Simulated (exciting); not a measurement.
# Core excitons at the F K edge of BeF2, part 2 of 2

Wanted: the near-edge spectrum and the bound core excitons at the F K edge of BeF2.

exciting sodium; X-ray absorption, core-level Bethe-Salpeter equation, exchange and statically screened direct term, Tamm-Dancoff, all-electron LAPW+lo LDA.

So far. Step 5 (Independent particles): Maxima (height): 5.9 eV (0.37), 9.2 eV (0.71), 11.5 eV (0.58), 14.6 eV (0.31) and 18.1 eV (0.32). The spectrum differs from the singlet run by 97 % r.m.s. Moving the earlier curve by +8.0 eV leaves 39 %. The highest maximum lies at 9.2 eV (0.71), against -1.1 eV (1.00). Step 6 (Exchange alone): Maxima (height): 5.9 eV (0.37), 9.2 eV (0.69), 11.5 eV (0.59), 14.6 eV (0.31) and 18.1 eV (0.33). Against the independent-particle run the r.m.s. difference is 2 %.

### Step 9. Coarser mesh

Changed against the first singlet run: k mesh from 3×3×3 to 2×2×2.

input.xml reads:

```
<input>
  <title>BeF2</title>
  <structure speciespath="." autormt="false" epslat="1.0e-5">
    <crystal>
      <basevect>9.2596580090 0.0000000000 0.0000000000</basevect>
      <basevect>-4.6298290045 8.0190990660 0.0000000000</basevect>
      <basevect>0.0000000000 0.0000000000 10.1667265486</basevect>
    </crystal>
    <species speciesfile="F.xml" rmt="1.424">
      <atom coord="0.4220000000 0.2110000000 0.1666666667"/>
      <atom coord="0.2110000000 0.7890000000 0.8333333333"/>
      <atom coord="0.7890000000 0.5780000000 0.5000000000"/>
      <atom coord="0.5780000000 0.7890000000 0.1666666667"/>
      <atom coord="0.7890000000 0.2110000000 0.8333333333"/>
      <atom coord="0.2110000000 0.4220000000 0.5000000000"/>
    </species>
    <species speciesfile="Be.xml" rmt="1.424">
      <atom coord="0.0000000000 0.5000000000 0.6666666667"/>
      <atom coord="0.5000000000 0.5000000000 0.3333333333"/>
      <atom coord="0.5000000000 0.0000000000 0.0000000000"/>
    </species>
  </structure>
  <groundstate do="skip" xctype="LDA_PW" ngridk="3 3 3" rgkmax="6.5" gmaxvr="14" nempty="8" swidth="0.001" maxscl="100" epsengy="1e-5"/>
  <xs xstype="BSE" ngridk="2 2 2" ngridq="2 2 2" vkloff="0.097 0.273 0.493" rgkmax="6.5" nempty="42" gqmax="3" lmaxapwwf="5" lmaxemat="2" broad="0.01654" tevout="true">
    <energywindow intv="23.626 25.243" points="439"/>
    <screening screentype="full" nempty="70"/>
    <BSE xas="true" xasspecies="1" xasatom="1" xasedge="K" bsetype="singlet" nstlxas="1 38"/>
    <qpointset>
      <qpoint>0 0 0</qpoint>
    </qpointset>
    <plan>
      <doonly task="xsgeneigvec"/>
      <doonly task="writepmatxs"/>
      <doonly task="scrgeneigvec"/>
      <doonly task="scrwritepmat"/>
      <doonly task="screen"/>
      <doonly task="scrcoulint"/>
      <doonly task="exccoulint"/>
    </plan>
  </xs>
</input>
```

input.xml for the last start (plan only) reads:

```
  <plan>
    <doonly task="bse"/>
  </plan>
```

The run is started by

```sh
> OMP_NUM_THREADS=1 mpirun -n 2 exciting
> OMP_NUM_THREADS=2 exciting
```

Numbers of over 12 decimals in the logs are rounded to 6 here.

The program printed:

```text
| EXCITING SODIUM started for task xsgeneigvec ( 301)                          =
One-shot GS runs for BSE calculations
One-shot GS runs for k+qmt/2 grids
Info(xsgeneigvec): Generating eigenvectors for Q-point      1
Info(xsgeneigvec): Generation of eigenvectors finished
| EXCITING SODIUM started for task writepmatxs ( 320)                          =
Info(writepmatxs): Momentum matrix elements finished
| EXCITING SODIUM started for task scrgeneigvec ( 401)                         =
One-shot GS runs for BSE calculations
One-shot GS runs for k+qmt/2 grids
[...]
Info(setup_bse_block): Setting up RR part of hamiltonian
Info(setup_bse_block): Singlet spin state
Info(bse): Diagonalizing RR Hamiltonian (TDA)
Info(bse): Invoking Lapack routine ZHEEVR
       608 eigen solutions found in the interval:
         i1=       1 i2=     608
Info(bse): Writing excition energies and oscillator strengths to text file.
Info(makespectrum_dist): Making spectrum using formula for coupling with time reversed AR basis.
Info(makespectrum_dist): Using formalism for vanishing momentum transfer.
Info(writederived): Writing quantities derived from the macroscopic dielectric function.
Info(bselauncher): Spectrum finished for iqmt=  1
Info(bselauncher): All done for BSE type singlet
```

Run time: 5.6 min. Hardware: 2 MPI ranks of Arm Neoverse V2, shared host.

These settings are cheaper. The spectrum differs from the singlet run by 7 % r.m.s. The highest maximum lies at 2.6 eV (0.92), against -1.1 eV (1.00). The first bright state moves from -1.19 to -1.31 eV. The lowest bare transition of this run lies at 0.76 eV, against 0.35. A coarse mesh samples few band energies, and it inflates the long-range part of the attraction.

```csv
E (eV),first run,this run
-5.0,0.03,0.03
-4.0,0.04,0.04
-3.0,0.09,0.09
-2.0,0.24,0.24
-1.0,1.00,0.86
0.0,0.71,0.69
1.0,0.67,0.69
2.0,0.92,0.85
3.0,0.80,0.85
4.0,0.57,0.56
5.0,0.39,0.40
6.0,0.28,0.28
7.0,0.21,0.21
8.0,0.21,0.24
9.0,0.20,0.19
10.0,0.16,0.15
11.0,0.15,0.16
12.0,0.17,0.17
13.0,0.15,0.16
14.0,0.14,0.15
15.0,0.15,0.17
16.0,0.13,0.12
17.0,0.10,0.11
18.0,0.11,0.11
```

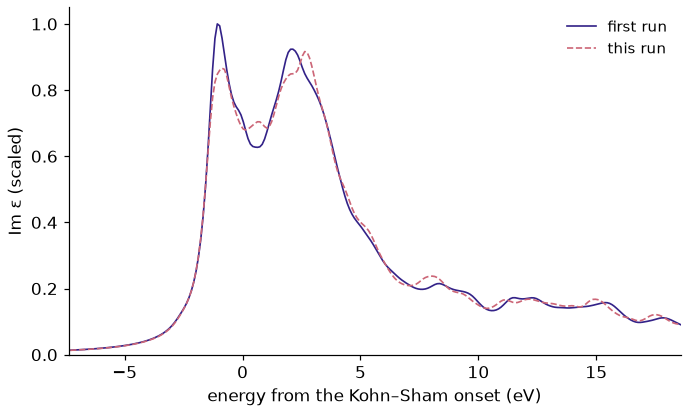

This run beside the first singlet run.

### Step 10. From independent particles to the full kernel

```csv
level,curve passes 0.15 (eV),highest maximum (eV),its height
IP,2.3,9.2,0.71
RPA,2.4,9.2,0.69
singlet,-2.4,-1.1,1.00
```

```csv
E (eV),IP,RPA,singlet
-5.0,0.01,0.01,0.03
-4.0,0.01,0.01,0.04
-3.0,0.01,0.01,0.09
-2.0,0.01,0.01,0.24
-1.0,0.02,0.02,1.00
0.0,0.03,0.03,0.71
1.0,0.06,0.06,0.67
2.0,0.13,0.12,0.92
3.0,0.22,0.21,0.80
4.0,0.31,0.30,0.57
5.0,0.32,0.31,0.39
6.0,0.37,0.36,0.28
7.0,0.41,0.40,0.21
8.0,0.55,0.53,0.21
9.0,0.70,0.69,0.20
10.0,0.66,0.66,0.16
11.0,0.57,0.58,0.15
12.0,0.53,0.54,0.17
13.0,0.42,0.43,0.15
14.0,0.30,0.30,0.14
15.0,0.30,0.31,0.15
16.0,0.24,0.25,0.13
17.0,0.20,0.21,0.10
18.0,0.32,0.33,0.11
```

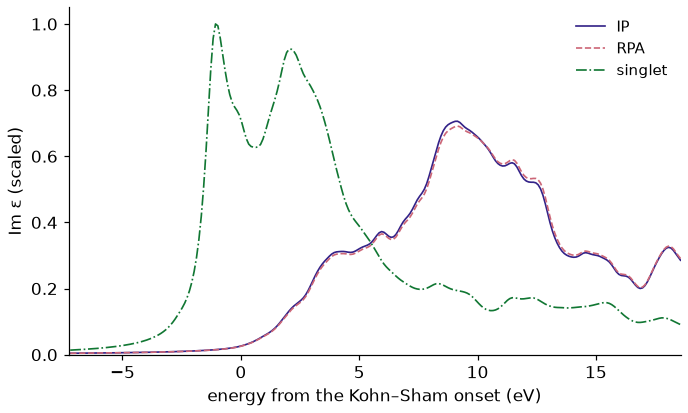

The spectrum at each level.

### Step 11. What came out

```json
{"absorber and edge": "F K, atom 1", "surroundings": "2 Be at 1.55 Å (bent, 155°, site symmetry 2)", "first bright state": "-1.19 eV from the Kohn–Sham onset, on this mesh", "highest maximum": "-1.1 eV", "cost of the BSE run": "22 min on 2 MPI ranks of Arm Neoverse V2, shared host; the last task ran on as many threads"}
```

Is a core exciton bound? Yes on this mesh: the first bright state (over 5 % of the brightest) lies at -1.19 eV from the Kohn–Sham onset and at -1.54 eV from the lowest bare transition of its own mesh; weaker or dark states reach down to -2.59 eV. Changing the half width (eV) from 0.45 to 1.35 alters the spectrum by 24 % r.m.s. Exchange alone changes the independent-particle spectrum by 2 % r.m.s. With 27 k points the binding energies are rough, and fine structure above the first lines is partly noise of the mesh. The kernel cutoff is low for a compact core orbital, so the effect of exchange is a lower bound. The zero comes from the unshifted 3×3×3 ground-state mesh; it is exact only where the band minimum lies on that mesh. The Kohn–Sham onset, 655 eV, is no photon energy: the scale needs a rigid shift. No quasiparticle correction widens the gap or stretches the bands. Vibrations and energy-dependent lifetimes are left out. The structure is a published determination, not relaxed.

[Banner, clock and machine lines of the logs are left out without a mark of their own.]

[Logs are printed without paths, hosts, clocks, repeated set-up lines and the standing remarks that a program may print on its own settings, such as how far it seeks lower states.]

[Hosts, paths, dates, database ids (printed as entryN), source tags and the programs' standing remarks are cut or masked in the printed files.]
